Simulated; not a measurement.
# C₄H₉BClN: single points with varied inputs

Aim: run C₄H₉BClN under a spread of inputs, and see what each costs and gives.

The runs use an electronic-structure code, Gaussian basis; the settings change from run to run.

## Step 1: The geometry

An earlier PBE0-D4 in a triple-zeta def2 set relaxation fixed the geometry.

SMILES `CC#[N+][B-](C)(C)Cl`, 16 atoms, charge 0, spin multiplicity 1.

Atoms are counted from 1 here; the program's logs count them from 0.

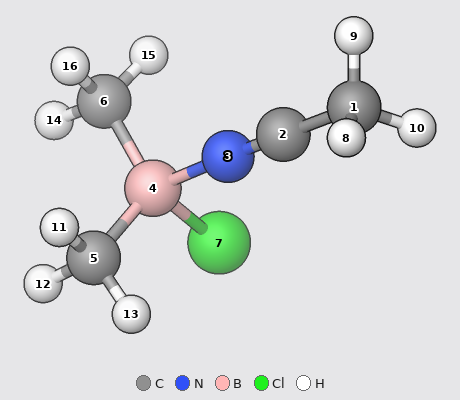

The structure; carbon grey, nitrogen blue, boron pink, chlorine green, hydrogen white; atoms are numbered from 1 in the order of the file.

Coordinates:

```xyz
16
charge 0, multiplicity 1
C     2.18146    0.52538    2.16406
C     1.20003    0.37502    1.11942
N     0.42939    0.27431    0.28473
B    -0.63353    0.16942   -0.89478
C    -0.24015   -1.11871   -1.75957
C    -2.08190    0.16006   -0.21361
Cl   -0.31806    1.76659   -1.84006
H     2.88858   -0.30487    2.13023
H     1.68759    0.54036    3.13687
H     2.72052    1.46345    2.01954
H    -0.33771   -2.04550   -1.18308
H    -0.92175   -1.19382   -2.61119
H     0.77582   -1.07001   -2.16107
H    -2.84163    0.13917   -0.99965
H    -2.27249    1.04651    0.39767
H    -2.23618   -0.72733    0.41051
```

## Step 2: B3LYP5/6-31++G**

in.yaml reads:

```yaml
crystal:
  periodic: [false, false, false]
  atoms:
    - {symbol: C, position_ang: [2.181459, 0.525380, 2.164062]}
    - {symbol: C, position_ang: [1.200033, 0.375019, 1.119418]}
    - {symbol: N, position_ang: [0.429391, 0.274307, 0.284729]}
    - {symbol: B, position_ang: [-0.633529, 0.169422, -0.894784]}
    - {symbol: C, position_ang: [-0.240151, -1.118705, -1.759571]}
    - {symbol: C, position_ang: [-2.081899, 0.160064, -0.213613]}
    - {symbol: Cl, position_ang: [-0.318056, 1.766591, -1.840063]}
    - {symbol: H, position_ang: [2.888576, -0.304874, 2.130229]}
    - {symbol: H, position_ang: [1.687589, 0.540359, 3.136866]}
    - {symbol: H, position_ang: [2.720522, 1.463452, 2.019537]}
    - {symbol: H, position_ang: [-0.337714, -2.045501, -1.183080]}
    - {symbol: H, position_ang: [-0.921748, -1.193825, -2.611190]}
    - {symbol: H, position_ang: [0.775822, -1.070005, -2.161075]}
    - {symbol: H, position_ang: [-2.841632, 0.139165, -0.999645]}
    - {symbol: H, position_ang: [-2.272490, 1.046506, 0.397672]}
    - {symbol: H, position_ang: [-2.236183, -0.727334, 0.410506]}
basis:
  gaussian: {orbitals: "6-31++G**"}
hamiltonian: {xc: {name: B3LYP5}}
output: {forces: true}
```

The run is started by

```bash
$ dft run in.yaml --threads 4 --pin off --events-out ev --progress --plain --max-ram 11315MiB
```

Standard output, cut to the lines that bear on the results:

```text
Functional definition: B3LYP5
  name "B3LYP5"
  cite "Stephens, Devlin, Chabalowski & Frisch, J. Phys. Chem. 98, 11623 (1994) doi:10.1021/j100096a001"
  cite "Becke, Phys. Rev. A 38, 3098 (1988) doi:10.1103/PhysRevA.38.3098"
  cite "Lee, Yang & Parr, Phys. Rev. B 37, 785 (1988) doi:10.1103/PhysRevB.37.785"
  cite "Vosko, Wilk & Nusair, Can. J. Phys. 58, 1200 (1980) doi:10.1139/p80-159"
[...]
1724 factors; integrals over basis functions are off by at most 1.2e-3 eV
[...]
mean field -18979.68332825 eV, -697.4904974216 hartree, gradient 2.5e-5 eV, S^2 0.000000; 0 other end points of the search recorded, 0 dependent functions left out
[...]
reference -18979.68371579 eV, -697.4905116637 hartree; 31, 31 occupied and 160, 160 virtual orbitals, 1724 factors
Total energy: -18979.68371579 eV, -697.4905116637 hartree
Atom 0 at     2.181459     0.525380     2.164062 Å, force     0.205325     0.032022     0.218029 eV/Å
Atom 1 at     1.200033     0.375019     1.119418 Å, force     0.676536     0.074088     0.744656 eV/Å
Atom 2 at     0.429391     0.274307     0.284729 Å, force    -0.855429    -0.135673    -0.906819 eV/Å
Atom 3 at    -0.633529     0.169422    -0.894784 Å, force    -0.013764    -0.158769     0.114934 eV/Å
Atom 4 at    -0.240151    -1.118705    -1.759571 Å, force     0.020210    -0.089821    -0.065025 eV/Å
Atom 5 at    -2.081899     0.160064    -0.213613 Å, force    -0.105358    -0.002766     0.040269 eV/Å
Atom 6 at    -0.318056     1.766591    -1.840063 Å, force     0.060231     0.407886    -0.265722 eV/Å
Atom 7 at     2.888576    -0.304874     2.130229 Å, force     0.081828    -0.063524     0.023068 eV/Å
Atom 8 at     1.687589     0.540359     3.136866 Å, force    -0.015738     0.005103     0.104843 eV/Å
Atom 9 at     2.720522     1.463452     2.019537 Å, force     0.067963     0.079613     0.014295 eV/Å
Atom 10 at    -0.337714    -2.045501    -1.183080 Å, force    -0.005749    -0.104028     0.050944 eV/Å
Atom 11 at    -0.921748    -1.193825    -2.611190 Å, force    -0.062548    -0.022520    -0.092999 eV/Å
Atom 12 at     0.775822    -1.070005    -2.161075 Å, force     0.105286    -0.015534    -0.051463 eV/Å
Atom 13 at    -2.841632     0.139165    -0.999645 Å, force    -0.090934    -0.002686    -0.069074 eV/Å
Atom 14 at    -2.272490     1.046506     0.397672 Å, force    -0.040415     0.085691     0.070824 eV/Å
Atom 15 at    -2.236183    -0.727334     0.410506 Å, force    -0.027445    -0.089082     0.069239 eV/Å
Dipole moment:     0.976673    -0.305744     1.416315 e Å
```

Run time: 5.5 s. Hardware: 4 threads of Arm Neoverse V1, shared host.

Largest force 1.254 eV/Å, dipole 8.39 D.

## Step 3: wPBEh/def2-mTZVPP

Changes to in.yaml since step 2:

```diff
@@ -20,4 +20,3 @@
 basis:
-  gaussian: {orbitals: "6-31++G**"}
-hamiltonian: {xc: {name: B3LYP5}}
-output: {forces: true}
+  gaussian: {orbitals: def2-mTZVPP}
+hamiltonian: {xc: {name: wPBEh}}
```

Same command.

Standard output, cut to the lines that bear on the results:

```text
Functional definition: wPBEh
  name "wPBEh"
  cite "Heyd, Scuseria & Ernzerhof, J. Chem. Phys. 118, 8207 (2003) doi:10.1063/1.1564060"
  cite "Krukau, Vydrov, Izmaylov & Scuseria, J. Chem. Phys. 125, 224106 (2006) doi:10.1063/1.2404663"
  cite "Heyd & Scuseria, J. Chem. Phys. 120, 7274 (2004) doi:10.1063/1.1668634"
  cite "Ernzerhof & Perdew, J. Chem. Phys. 109, 3313 (1998) doi:10.1063/1.476928"
  cite "Perdew, Burke & Ernzerhof, Phys. Rev. Lett. 77, 3865 (1996) doi:10.1103/PhysRevLett.77.3865"
  parent pbe
[...]
1857 factors; their error is unknown
128 factors; integrals over basis functions are off by at most 5.2e-7 eV
[...]
mean field -18976.50503985 eV, -697.3736974774 hartree, gradient 8.6e-5 eV, S^2 0.000000; 0 other end points of the search recorded, 0 dependent functions left out
reference -18976.50508564 eV, -697.3736991601 hartree; 31, 31 occupied and 160, 160 virtual orbitals, 1857 factors
Total energy: -18976.50508564 eV, -697.3736991601 hartree
```

Wall time 3.2 s (4 threads of Arm Neoverse V1, shared host).

## Step 4: wB97X/6-31G

Set apart from the defaults: atoms shaken by 0.08 Å, relativity set to scalar, high accuracy.

in.yaml reads:

```yaml
crystal:
  periodic: [false, false, false]
  atoms:
    - {symbol: C, position_ang: [2.218082, 0.465159, 2.199148]}
    - {symbol: C, position_ang: [1.174219, 0.309391, 1.110355]}
    - {symbol: N, position_ang: [0.422768, 0.204468, 0.281736]}
    - {symbol: B, position_ang: [-0.822944, 0.142625, -0.948574]}
    - {symbol: C, position_ang: [-0.330516, -1.074160, -1.834034]}
    - {symbol: C, position_ang: [-2.116528, 0.173315, -0.200898]}
    - {symbol: Cl, position_ang: [-0.207692, 1.722872, -1.758217]}
    - {symbol: H, position_ang: [3.010492, -0.158508, 2.029655]}
    - {symbol: H, position_ang: [1.652816, 0.578705, 3.202218]}
    - {symbol: H, position_ang: [2.732070, 1.374221, 2.059548]}
    - {symbol: H, position_ang: [-0.454509, -2.178696, -1.124573]}
    - {symbol: H, position_ang: [-0.924870, -1.213984, -2.603622]}
    - {symbol: H, position_ang: [0.792799, -1.093365, -2.273078]}
    - {symbol: H, position_ang: [-2.861820, 0.238188, -0.914083]}
    - {symbol: H, position_ang: [-2.160043, 0.890046, 0.423674]}
    - {symbol: H, position_ang: [-2.199741, -0.624892, 0.444796]}
basis:
  gaussian: {orbitals: 6-31G}
hamiltonian: {xc: {name: wB97X}, pseudopotentials: {relativity: scalar}}
accuracy: high
output: {forces: true}
```

Same command.

Standard output, cut to the lines that bear on the results:

```text
Functional definition: wB97X
  name "wB97X"
  cite "Chai & Head-Gordon, J. Chem. Phys. 128, 084106 (2008) doi:10.1063/1.2834918"
  cite "Becke, J. Chem. Phys. 107, 8554 (1997) doi:10.1063/1.475007"
[...]
  # The coefficients of nought are those of the uniform gas.
[...]
      + exact_x_lr(omega)
[...]
      + integral(e_c_pw_opposite_spin*poly(b97_u_opposite, 1, cos1, cos2, cos3, cos4))
2263 factors; integrals over basis functions are off by at most 4.7e-9 eV
511 factors; integrals over basis functions are off by at most 1.9e-9 eV
[...]
mean field -19014.67024032 eV, -698.7762427252 hartree, gradient 5.5e-8 eV, S^2 0.000000; 0 other end points of the search recorded, 0 dependent functions left out
[...]
reference -19014.67023736 eV, -698.7762426164 hartree; 31, 31 occupied and 54, 54 virtual orbitals, 2263 factors
Total energy: -19014.67023736 eV, -698.7762426164 hartree
[...]
Atom 6 at    -0.207692     1.722872    -1.758217 Å, force    -0.347110     1.363517    -0.846509 eV/Å
Atom 7 at     3.010492    -0.158508     2.029655 Å, force     1.597184    -2.934710     0.428641 eV/Å
Atom 8 at     1.652816     0.578705     3.202218 Å, force     1.422591    -0.978951    -1.473034 eV/Å
Atom 9 at     2.732070     1.374221     2.059548 Å, force     0.138099     1.976867    -0.326679 eV/Å
Atom 10 at    -0.454509    -2.178696    -1.124573 Å, force     0.464538     3.184616    -2.106286 eV/Å
Atom 11 at    -0.924870    -1.213984    -2.603622 Å, force    -3.323384    -0.827056    -4.330421 eV/Å
Atom 12 at     0.792799    -1.093365    -2.273078 Å, force    -2.554141     0.352787     1.354771 eV/Å
Atom 13 at    -2.861820     0.238188    -0.914083 Å, force    -2.162135    -0.068284    -1.248045 eV/Å
Atom 14 at    -2.160043     0.890046     0.423674 Å, force    -0.524182     6.303476     4.260100 eV/Å
Atom 15 at    -2.199741    -0.624892     0.444796 Å, force    -0.557530    -2.780971     0.924876 eV/Å
Dipole moment:     0.767127    -0.304824     1.345486 e Å
```

Run time: 18 s. Hardware: 4 threads of Arm Neoverse V1, shared host.

Largest force 7.626 eV/Å, dipole 7.58 D.

(Part 1 of 2 ends here.)
